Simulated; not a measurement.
# NbSb₂: crystal structure

NbSb₂ (space group C2/m, No. 12), with a = 10.228 Å, b = 3.615 Å, c = 8.311 Å and β = 120.0°. This is the relaxed structure, by PBEsol.

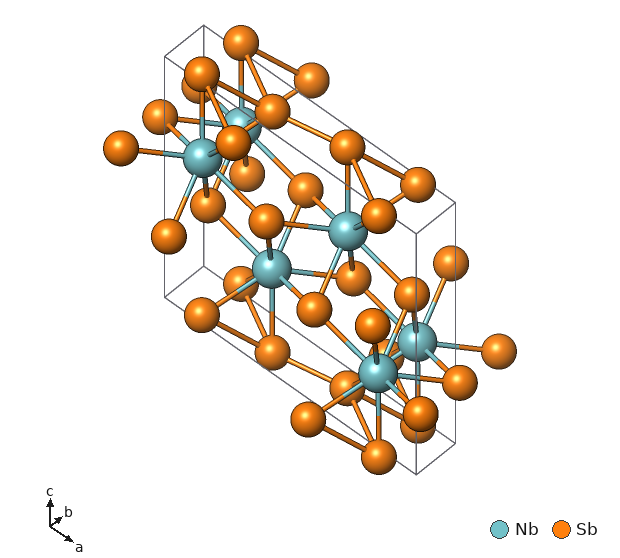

The frame is the conventional cell. Atoms beyond the cell are drawn where they complete the neighbours of those inside.

Around each Nb lie eight Sb, 2.83–2.96 Å away. The bonds link all atoms into one three-dimensional net.

The conventional cell holds 4 formula units in 266.0 Å³, which makes a density of 8.40 g/cm³.

Measured cost: 43 s on 8 threads of Arm Neoverse V1, shared host (cell relaxation, PBEsol, NbSb2, 6 atoms, k-mesh 10×10×4, cutoff 420 eV).
